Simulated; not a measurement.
**Charge state −1 of V_O in Ga2O3 (R-3c)**

Wanted: the geometry of V_O at charge −1 in Ga2O3 (R-3c), and the states that it brings. We take a cell of 80 host atoms with 1 O taken out.

Method: plane-wave PAW DFT, PBEsol; relaxation and single points of a defect supercell at fixed charge in a uniform background.

## (1) The starting structure

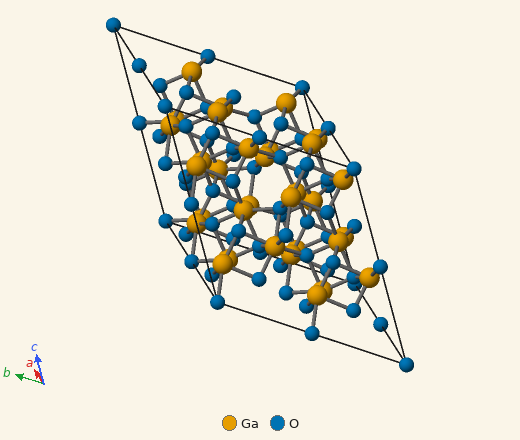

The cell as given, from a free direction (gallium orange, oxygen blue). Bonds to atoms that aren't drawn are left out. Some periodic images of atoms are drawn too.

The cell holds 79 atoms: 32 Ga and 47 O. Cell: a = 10.665 Å, b = 10.665 Å, c = 10.665 Å, α = 55.9°, β = 55.9°, γ = 55.9°. It derives from Ga2O3 (space group R-3c). Nearest the centre at fractional (0.625, 0.276, 0.474): Ga1 at 1.93 Å, Ga42 at 1.93 Å, Ga52 at 2.08 Å, Ga53 at 2.08 Å, O79 at 2.62 Å, O19 at 2.62 Å, O15 at 2.72 Å, O54 at 2.72 Å. The cell carries charge −1.

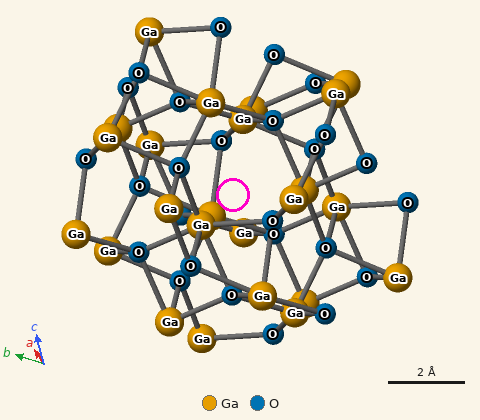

The atoms within 5 Å of the centre. A ring marks the centre wherever it is empty.

Coordinates:

```xyz
79
Lattice="5.0010 2.8873 8.9658 -5.0010 2.8873 8.9658 0.0000 -5.7747 8.9658" Properties=species:S:1:pos:R:3 pbc="T T T"
Ga    0.0000    0.0000   11.5084
Ga    0.0000    0.0000    8.6647
Ga    0.0000    0.0000    1.9403
Ga    0.0000    0.0000    4.7840
O     0.7571    1.5760    5.6036
O     0.9863   -1.4437    5.6036
O    -1.7434   -0.1323    5.6036
O    -0.7571   -1.5760    7.8451
O     1.7434    0.1323    7.8451
O    -0.9863    1.4437    7.8451
Ga    0.0000   -2.8873   15.9913
Ga    0.0000   -2.8873   13.1476
Ga    0.0000   -2.8873    6.4232
Ga    0.0000   -2.8873    9.2670
O     0.7571   -1.3114   10.0866
O     0.9863   -4.3310   10.0866
O    -1.7434   -3.0197   10.0866
O    -0.7571   -4.4633   12.3280
O     1.7434   -2.7550   12.3280
O    -0.9863   -1.4437   12.3280
Ga   -2.5005    1.4437   15.9913
Ga   -2.5005    1.4437   13.1476
Ga   -2.5005    1.4437    6.4232
Ga   -2.5005    1.4437    9.2670
O    -1.7434    3.0197   10.0866
O    -1.5142    0.0000   10.0866
O    -4.2439    1.3114   10.0866
O    -3.2576   -0.1323   12.3280
O    -0.7571    1.5760   12.3280
O    -3.4868    2.8873   12.3280
Ga   -2.5005   -1.4437   20.4742
Ga   -2.5005   -1.4437   17.6305
Ga   -2.5005   -1.4437   10.9061
Ga   -2.5005   -1.4437   13.7499
O    -1.7434    0.1323   14.5695
O    -1.5142   -2.8873   14.5695
O    -4.2439   -1.5760   14.5695
O    -3.2576   -3.0197   16.8109
O    -0.7571   -1.3114   16.8109
O    -3.4868    0.0000   16.8109
Ga    2.5005    1.4437   15.9913
Ga    2.5005    1.4437   13.1476
Ga    2.5005    1.4437    6.4232
Ga    2.5005    1.4437    9.2670
O     3.2576    3.0197   10.0866
O     3.4868    0.0000   10.0866
O     0.7571    1.3114   10.0866
O     4.2439    1.5760   12.3280
O     1.5142    2.8873   12.3280
Ga    2.5005   -1.4437   20.4742
Ga    2.5005   -1.4437   17.6305
Ga    2.5005   -1.4437   10.9061
Ga    2.5005   -1.4437   13.7499
O     3.2576    0.1323   14.5695
O     3.4868   -2.8873   14.5695
O     0.7571   -1.5760   14.5695
O     1.7434   -3.0197   16.8109
O     4.2439   -1.3114   16.8109
O     1.5142    0.0000   16.8109
Ga    0.0000    2.8873   20.4742
Ga    0.0000    2.8873   17.6305
Ga    0.0000    2.8873   10.9061
Ga    0.0000    2.8873   13.7499
O     0.7571    4.4633   14.5695
O     0.9863    1.4437   14.5695
O    -1.7434    2.7550   14.5695
O    -0.7571    1.3114   16.8109
O     1.7434    3.0197   16.8109
O    -0.9863    4.3310   16.8109
Ga    0.0000    0.0000   24.9572
Ga    0.0000    0.0000   22.1134
Ga    0.0000    0.0000   15.3891
Ga    0.0000    0.0000   18.2328
O     0.7571    1.5760   19.0524
O     0.9863   -1.4437   19.0524
O    -1.7434   -0.1323   19.0524
O    -0.7571   -1.5760   21.2938
O     1.7434    0.1323   21.2938
O    -0.9863    1.4437   21.2938
```

The host's dielectric constants go in as inputs: (4.48, 4.48, 4.34) for the electrons alone, (13.08, 13.08, 18.82) with the ions, from a response run on this crystal (DFPT, PBEsol) at that run's own cell.

The cell's shortest repeat is 10.0 Å.

The total moment is held at 1 μB.

## (2) Relaxation, PBEsol

Each atom starts 0.05 Å or so off its site in a random direction: a symmetric start keeps its symmetry, and would miss off-centre moves and Jahn–Teller distortions. Forces are taken at one point at (¼, ¼, ¼). The cell holds 1 electron more than the neutral one, with a uniform background that keeps it neutral on the whole. The electron count is odd, so at least one spin is unpaired; this run locks the moment at 1 μB.

Contents of qm1_M1.relax/input.yaml:

```yaml
crystal:
  lattice:
    - [2.50051634, 1.4436738, 4.48291352]
    - [-2.50051634, 1.4436738, 4.48291352]
    - [0.0, -2.88734754, 4.48291354]
  atoms:
    - { symbol: Ga, position: [0.85572467, 0.85572467, 0.85572467] }
    - { symbol: Ga, position: [0.64427533, 0.64427533, 0.64427533] }
    - { symbol: Ga, position: [0.14427533, 0.14427533, 0.14427533] }
    - { symbol: Ga, position: [0.35572467, 0.35572467, 0.35572467] }
    - { symbol: O, position: [0.75, 0.4472156, 0.0527844] }
    - { symbol: O, position: [0.4472156, 0.0527844, 0.75] }
    - { symbol: O, position: [0.0527844, 0.75, 0.4472156] }
    - { symbol: O, position: [0.25, 0.5527844, 0.9472156] }
    - { symbol: O, position: [0.9472156, 0.25, 0.5527844] }
    - { symbol: O, position: [0.5527844, 0.9472156, 0.25] }
  supercell: [2, 2, 2]
  defects: [{ vacancy: 47 }]
total_charge: -1
basis:
  ecutwfc: 420
  xc_grid: 2
hamiltonian:
  xc: pbesol
  pseudopotentials: { kind: paw, paw: { folder: soft_1 }, xc_functional: pbe }
kpoints:
  mp_grid: { grid: [1, 1, 1], shift: [0.25, 0.25, 0.25] }
magnetization:
  spin_polarized: true
  initial_magnetization: 1
  spin_locking: { lock_magnetization: hard }
scf:
  occupations: { method: fixed }
  max_iter: 80
output:
  forces: true
  charged_corrections:
    epsilon: [4.48, 4.48, 4.34]
    static_epsilon: [13.08, 13.08, 18.82]
relax:
  f_tol: 0.02
  max_steps: 80
  random_displacement: { amplitude: 0.05, seed: 6901 }
checkpoint:
  write: "../qm1_M1.relax.run"
  compress: false
  write_wavefunctions: true
  write_every: 100000
```

On the command line:

```console
> dft run input.yaml --threads 4 --pin off --max-ram 15073MiB --backend cpu --events-out ev --progress --plain --runs-dir out
```

Numbers of over 12 decimals in the logs are rounded to 6 here.

The program printed:

```text
[... repeated set-up lines and file paths are left out, and long positions are rounded to six places ...]
Engine: dft, aarch64-unknown-linux-gnu
Pseudopotentials: kind: paw
Pseudopotential: Ga, paw, valence charge 13, recommended cutoff 420 eV (normal), soft_1/Ga.paw
Pseudopotential: O, paw, valence charge 6, recommended cutoff 420 eV (normal), soft_1/O.paw
Functional definition: PBEsol
  exchange = pbesol_x
  correlation = pbesol_c
Crystal: 79 atoms, lattice volume = 776.784 Å³
Basis set: ecut = 420 eV, 15215 PW (Γ), exchange–correlation on 144×144×144 points (8 copies of the dense FFT grid, shifted against one another)
Bands: 429, of which v1, the nominal top of the filled ones, is band 350 counted from 1 (349 counted from 0)
Symmetry: 1 space group operations
k-points: 1
Non-local potential: Ga, projectors of the file, l = 0: 2, l = 1: 2, l = 2: 3, l = 3: 1
Non-local potential: O, projectors of the file, l = 0: 2, l = 1: 2, l = 2: 1
PAW form: soft (Blöchl's): semilocal exchange-correlation on the pseudo side does not see the compensation charge
PAW frozen core: Ga, regenerated for the run's functional, and the local potential with it (the file was generated under x = pbe(κ = 0.804, μ = 0.219515), c = pbe(β = 0.066725))
PAW frozen core: O, regenerated for the run's functional, and the local potential with it (the file was generated under x = pbe(κ = 0.804, μ = 0.219515), c = pbe(β = 0.066725))
PAW one-centre angular grid: Ga, 590 points (default); XC on 64 Gauss nodes
PAW one-centre angular grid: O, 110 points (default); XC on 64 Gauss nodes
Initial density: superposition of atomic densities (chi_scale 0.1, normalization cell, long waves kept (reshape's long-wave potential 0.31 eV rms))
Starting moments: Σ|m| = 1 μB on 79 of 79 sites
Initial wavefunctions: pseudopotential atomic-orbital guess
Functional: x = pbesol(κ = 0.804, μ = 0.123457), c = pbesol(β = 0.046)
SCF iter   1: F=—  HF=-146170.544503 eV  |F-HF|=—  |Δ(HF+E_count)|=         —  Δρ=5.75e-2 (↑5.45e-2 ↓5.75e-2)  dr2=4.17e1  dr2_m=2.10e-2  M=1.000 μB ∫|m|=1.081 μB  β_m=0.30  ethr=3.10e-3  ⟨swp⟩=4.0  Hψ=2354  notcnv=0  defer=150
preconditioner: auto → Resta (q_TF=auto, 2.681 Å⁻¹)  ε∞=4.5  [insulator: Δε(μ)=0.619 eV  Ē_g=18.818 eV  n_scr=276 (ndim 8)  ℏωp=35.2 eV  f_vac=0.000  ε∞_Penn≈4.5]
spin=Collinear: Resta preconditioning applied to the charge; magnetization (m = ρ↑ − ρ↓) channel mixes plain (no charge-response kernel on spin).
SCF iter   2: F=—  HF=-146163.703625 eV  |F-HF|=—  |Δ(HF+E_count)|=    6.84e0  Δρ=3.89e-2 (↑3.68e-2 ↓3.89e-2)  dr2=1.95e1  dr2_m=1.07e-2  M=1.000 μB ∫|m|=1.087 μB  β_m=0.61  ethr=3.10e-3  ⟨swp⟩=3.0  Hψ=1260  notcnv=0  defer=153
SCF iter   3: F=—  HF=-146157.133541 eV  |F-HF|=—  |Δ(HF+E_count)|=    6.57e0  Δρ=6.61e-3 (↑6.47e-3 ↓6.61e-3)  dr2=9.09e-1  dr2_m=4.79e-4  M=1.000 μB ∫|m|=1.110 μB  β_m=0.57  ethr=2.79e-3  ⟨swp⟩=2.0  Hψ=1000  notcnv=0  defer=153
SCF iter   4: F=—  HF=-146156.799978 eV  |F-HF|=—  |Δ(HF+E_count)|=   3.34e-1  Δρ=2.08e-3 (↑2.07e-3 ↓2.08e-3)  dr2=1.20e-1  dr2_m=1.63e-4  M=1.000 μB ∫|m|=1.115 μB  β_m=0.76  ethr=1.30e-4  ⟨swp⟩=2.0  Hψ=1544  notcnv=0  defer=154
SCF iter   5: F=—  HF=-146156.892151 eV  |F-HF|=—  |Δ(HF+E_count)|=   9.22e-2  Δρ=1.29e-3 (↑1.29e-3 ↓1.27e-3)  dr2=3.41e-2  dr2_m=1.06e-5  M=1.000 μB ∫|m|=1.116 μB  β_m=0.79  ethr=1.72e-5  ⟨swp⟩=2.0  Hψ=1406  notcnv=0  defer=155
SCF iter   6: F=—  HF=-146156.894748 eV  |F-HF|=—  |Δ(HF+E_count)|=   2.60e-3  Δρ=2.02e-4 (↑1.98e-4 ↓2.02e-4)  dr2=1.20e-3  dr2_m=2.18e-6  M=1.000 μB ∫|m|=1.117 μB  β_m=0.90  ethr=4.87e-6  ⟨swp⟩=2.0  Hψ=1405  notcnv=0  defer=155
SCF iter   7: F=—  HF=-146156.895218 eV  |F-HF|=—  |Δ(HF+E_count)|=   4.70e-4  Δρ=1.30e-4 (↑1.30e-4 ↓1.30e-4)  dr2=4.31e-4  dr2_m=5.67e-8  M=1.000 μB ∫|m|=1.117 μB  β_m=0.81  ethr=1.72e-7  ⟨swp⟩=2.0  Hψ=1408  notcnv=0  defer=153
SCF iter   8: F=—  HF=-146156.895188 eV  |F-HF|=—  |Δ(HF+E_count)|=   2.93e-5  Δρ=4.84e-5 (↑4.84e-5 ↓4.83e-5)  dr2=6.33e-5  dr2_m=3.11e-8  M=1.000 μB ∫|m|=1.117 μB  β_m=0.79  ethr=6.17e-8  ⟨swp⟩=2.0  Hψ=1406  notcnv=0  defer=152
SCF iter   9: F=-146156.895195 eV  HF=-146156.895195 eV  |F-HF|=5.36e-7  |Δ(HF+E_count)|=   6.28e-6  Δρ=1.18e-5 (↑1.17e-5 ↓1.18e-5)  dr2=4.15e-6  dr2_m=2.63e-9  M=1.000 μB ∫|m|=1.117 μB  ethr=1.43e-9  ⟨swp⟩=3.0  Hψ=2264  notcnv=0
SCF 1 converged in 9 iterations: F = -146156.895195 eV  dr2 = 4.15e-6
  greatest PAW one-centre occupation: 0.998 electrons in one spin orbital (limit 2), on the Ga atom at site 3 (counted from 0), in its partial waves of l = 2
relax step   1: F+E_penalty+E_count = -146156.89519523 eV  Δ(F+E_penalty+E_count) = +0.000e0 eV  max|allowed force component| = 1.408e0 eV/Å  Δτ_max = 0.0000 Å  (9 SCF iters, dr2 threshold 1.00e-5 eV, accepted)
[... the SCF cycles and remarks between the steps are left out from here to the last step ...]
relax step   2: F+E_penalty+E_count = -146157.99019880 eV  Δ(F+E_penalty+E_count) = -1.095e0 eV  max|allowed force component| = 8.352e-1 eV/Å  Δτ_max = 0.0765 Å  (6 SCF iters, dr2 threshold 1.00e-4 eV, accepted)
relax step   3: F+E_penalty+E_count = -146158.56504314 eV  Δ(F+E_penalty+E_count) = -5.748e-1 eV  max|allowed force component| = 2.857e-1 eV/Å  Δτ_max = 0.1443 Å  (6 SCF iters, dr2 threshold 4.36e-5 eV, accepted)
relax step   4: F+E_penalty+E_count = -146158.60251297 eV  Δ(F+E_penalty+E_count) = -3.747e-2 eV  max|allowed force component| = 2.398e-1 eV/Å  Δτ_max = 0.1926 Å  (7 SCF iters, dr2 threshold 9.55e-6 eV, accepted)
relax step   5: F+E_penalty+E_count = -146158.58994072 eV  Δ(F+E_penalty+E_count) = +1.257e-2 eV  max|allowed force component| = 2.822e-1 eV/Å  Δτ_max = 0.0837 Å  (7 SCF iters, dr2 threshold 6.73e-6 eV, rejected (line search))
relax step   6: F+E_penalty+E_count = -146158.62489474 eV  Δ(F+E_penalty+E_count) = -2.238e-2 eV  max|allowed force component| = 4.874e-2 eV/Å  Δτ_max = 0.0408 Å  (8 SCF iters, accepted)
relax step   7: F+E_penalty+E_count = -146158.62928542 eV  Δ(F+E_penalty+E_count) = -4.391e-3 eV  max|allowed force component| = 1.712e-2 eV/Å  Δτ_max = 0.0759 Å  (9 SCF iters, accepted)
SCF iter   1: F=—  HF=-146158.633650 eV  |F-HF|=—  |Δ(HF+E_count)|=         —  Δρ=9.45e-4 (↑8.92e-4 ↓9.45e-4)  dr2=9.91e-3  dr2_m=8.00e-6  M=1.000 μB ∫|m|=1.133 μB  β_m=0.30  ethr=1.48e-5  ⟨swp⟩=5.0  Hψ=2036  notcnv=0  defer=155
SCF iter   2: F=—  HF=-146158.631603 eV  |F-HF|=—  |Δ(HF+E_count)|=   2.05e-3  Δρ=6.50e-4 (↑6.13e-4 ↓6.50e-4)  dr2=4.56e-3  dr2_m=3.89e-6  M=1.000 μB ∫|m|=1.133 μB  β_m=0.60  ethr=1.42e-6  ⟨swp⟩=2.0  Hψ=938  notcnv=0  defer=155
SCF iter   3: F=—  HF=-146158.630252 eV  |F-HF|=—  |Δ(HF+E_count)|=   1.35e-3  Δρ=6.20e-5 (↑6.20e-5 ↓6.20e-5)  dr2=9.34e-5  dr2_m=4.92e-8  M=1.000 μB ∫|m|=1.133 μB  β_m=0.61  ethr=6.53e-7  ⟨swp⟩=2.0  Hψ=1314  notcnv=0  defer=155
SCF iter   4: F=—  HF=-146158.629479 eV  |F-HF|=—  |Δ(HF+E_count)|=   7.74e-4  Δρ=2.57e-5 (↑2.57e-5 ↓2.50e-5)  dr2=1.48e-5  dr2_m=1.04e-8  M=1.000 μB ∫|m|=1.133 μB  β_m=0.80  ethr=1.34e-8  ⟨swp⟩=2.0  Hψ=1392  notcnv=0  defer=151
SCF iter   5: F=—  HF=-146158.629495 eV  |F-HF|=—  |Δ(HF+E_count)|=   1.60e-5  Δρ=1.09e-5 (↑1.09e-5 ↓1.08e-5)  dr2=2.97e-6  dr2_m=1.36e-9  M=1.000 μB ∫|m|=1.133 μB  β_m=0.76  ethr=2.12e-9  ⟨swp⟩=2.0  Hψ=1318  notcnv=0  defer=151
SCF iter   6: F=—  HF=-146158.629496 eV  |F-HF|=—  |Δ(HF+E_count)|=   1.27e-6  Δρ=3.71e-6 (↑3.71e-6 ↓3.70e-6)  dr2=3.83e-7  dr2_m=1.82e-10  M=1.000 μB ∫|m|=1.133 μB  β_m=0.71  ethr=4.25e-10  ⟨swp⟩=2.0  Hψ=1394  notcnv=0  defer=151
SCF iter   7: F=-146158.629496 eV  HF=-146158.629496 eV  |F-HF|=5.53e-9  |Δ(HF+E_count)|=   4.53e-8  Δρ=9.79e-7 (↑9.67e-7 ↓9.79e-7)  dr2=3.33e-8  dr2_m=3.44e-11  M=1.000 μB ∫|m|=1.133 μB  ethr=1.43e-11  ⟨swp⟩=3.0  Hψ=2264  notcnv=0
SCF 8 converged in 7 iterations: F = -146158.629496 eV  dr2 = 3.33e-8
relax step   8: F+E_penalty+E_count = -146158.62949601 eV  Δ(F+E_penalty+E_count) = -2.106e-4 eV  max|allowed force component| = 1.756e-2 eV/Å  Δτ_max = 0.0258 Å  (7 SCF iters, accepted)
NSCF: frozen V_eff on 1 k-points
the band table was solved once a step of the walk had ended and its energy, with any forces and stress, was formed, with the checks that follow a solve (3162 applications of the Hamiltonian). They found nothing against the state; [...]
SCF converged after 7 iterations
Stability checked in part: among states of this total moment the steps that led to this state did not find it unstable. No probe was made; neither looks for a lower state of another moment (fixed_total_moment; see scf.lower_state_search)
Magnetization: 1.0000 μB (350.0000 up, 349.0000 down)
Absolute magnetization: 1.0283 μB (∫|ρ↑−ρ↓|, with the PAW one-centre terms)
Spin contamination: 0.0001 ħ² per cell (⟨S²⟩ above its minimum at these occupations)
Per-site moments (μB) at R_I (Å): [(0.008039, 0.812698), (0.00563354, 0.800009), (0.00435876, 0.793904), [... 76 left out ...]
Free energy (F): -146158.629496 eV
Harris-Foulkes:  -146158.629496 eV  (|F-HF|=5.53e-9)
Internal energy: -146158.629496 eV  (E = F + TS)
E sigma→0 (E₀):  -146158.629496 eV
Fermi energy:    12.257109 (↑ 12.257109, ↓ 10.043480) eV
--- Per-component energies (eV) ---
  E_band       = -126.541561
  E_kinetic    = 11552.380747
  E_local      = -51318.505809  (includes V_loc(G=0)·N_el)
  E_nonlocal   = -280.017893
  E_hartree    = 30774.635840
  E_xc         = -5313.103798
  E_vxc        = -6043.989821  (∫ρ·V_xc dr)
  E_paw        = -70148.078372  (= ΣΔE_a)
  E_vpaw       = -15585.711003  (= ΣTr[D̂ρ^β])
  E_aug_tail   = 0.030504  (compensation charges beyond the density's cutoff)
  E_ewald      = -61455.244579
  E_core_change = 29.273864  (= ΣΔE_core)
  E_smearing   = -0.000000  (= −TS)
  E_closure    = 0.000000  (closes the sum)
  E_deformation_potential = -18.409942  (in the stress; not in F)
  Σ components = -146158.629496   (vs F -146158.629496, Δ=0.00e0)
--- Forces (eV/Å), atoms counted from 1 ---
  atom   1  Ga    -0.01690486     0.01077890    -0.00610999
  atom   2  Ga     0.00247717    -0.00272574     0.00452064
  [... 12 atoms left out ...]
  atom  15  O     -0.00032706    -0.00124145    -0.00365495
  [... 3 atoms left out ...]
  atom  19  O      0.00522988     0.00277054     0.00110880
  [... 22 atoms left out ...]
  atom  42  Ga    -0.01041194     0.01395266     0.00908512
  [... 4 atoms left out ...]
  atom  47  O      0.00292701     0.00025886    -0.00424321
  [... 4 atoms left out ...]
  atom  52  Ga     0.00401888     0.00537537    -0.00597555
  atom  53  Ga    -0.00057227    -0.00421288     0.00637457
  atom  54  O      0.00007431     0.00018904     0.00141993
  [... 1 atom left out ...]
  atom  56  O      0.00027891     0.00026863     0.00087752
  [... 22 atoms left out ...]
  atom  79  O     -0.00696682    -0.00455864    -0.00041562
  max |Σ_I F_I| component: 5.42e-5 eV/Å
--- Charged-cell corrections in eV (Makov–Payne, q = -1.000 e, ε = [13.080, 13.080, 18.820]) ---
  F (periodic)     = -146158.629496  (uncorrected; the corrections below are reported, never added to it)
  E_corr1          = +0.153049  (monopole, q²α_M/2ε̄L, of the cell on which ε is isotropic)
  F Makov-Payne    = -146158.476447  (F + E_corr1; no measured alignment; for a localised charge, not one spread in a band: unchecked)
  no potential alignment in this run, which stands beside a crystal: run the host's input off dft write-host-input, and read the two finished runs by dft place-levels (neither reads a slab, a wire or a sheet, whose cell leaves a vacuum)
--- Band table (eV) ---
  k-point 0 ↑: bands = ["-9.9605", "-9.5038", "-9.2107", "-9.1611", [... 421 left out ...] "20.4459", "20.4807", "20.5955", "20.6252"]
  k-point 0 ↓: bands = ["-9.9455", "-9.4890", "-9.1961", "-9.1468", [... 421 left out ...] "20.4726", "20.5083", "20.6241", "20.6524"]
--- Relaxed structure (8 steps of the walk, 7 accepted, 0 SCFs on fresh bases) ---
  F+E_penalty+E_count = -146158.62949601 eV   max|allowed force component| = 1.756e-2 eV/Å
  atoms:
    - { symbol: Ga, position: [0.461179, 0.411687, 0.429760] }
    - { symbol: Ga, position: [0.322204, 0.326731, 0.323490] }
    [... 12 atoms left out ...]
    - { symbol: O, position: [0.379628, 0.221630, 0.527105] }
    [... 3 atoms left out ...]
    - { symbol: O, position: [0.477796, 0.127656, 0.769860] }
    [... 22 atoms left out ...]
    - { symbol: Ga, position: [0.789298, 0.320698, 0.338528] }
    [... 4 atoms left out ...]
    - { symbol: O, position: [0.529083, 0.374629, 0.222145] }
    [... 4 atoms left out ...]
    - { symbol: Ga, position: [0.569465, 0.061153, 0.578330] }
    - { symbol: Ga, position: [0.680576, 0.172236, 0.689156] }
    - { symbol: O, position: [0.870500, 0.223373, 0.528792] }
    [... 1 atom left out ...]
    - { symbol: O, position: [0.528328, 0.373658, 0.719403] }
    [... 22 atoms left out ...]
    - { symbol: O, position: [0.772257, 0.980636, 0.622759] }
```

Run time: 5.4 min. Hardware: 4 threads of Arm Neoverse V1, shared host; peak memory 3.9 GiB; 21 min of CPU time.

(Continued in part 2 of 2.)

[Logs are printed without paths, hosts, clocks, repeated set-up lines and the standing remarks that a program may print on its own settings, such as how far it seeks lower states.]

[Hosts, paths, dates, database ids (printed as entryN), source tags and the programs' standing remarks are cut or masked in the printed files.]

[A defect's name tells the site on which it was built; relaxed atoms can leave that site.]

[For some hosts the program warned that the k-mesh of the response run may be too coarse for force constants and the static dielectric constant; such warnings are not shown here.]
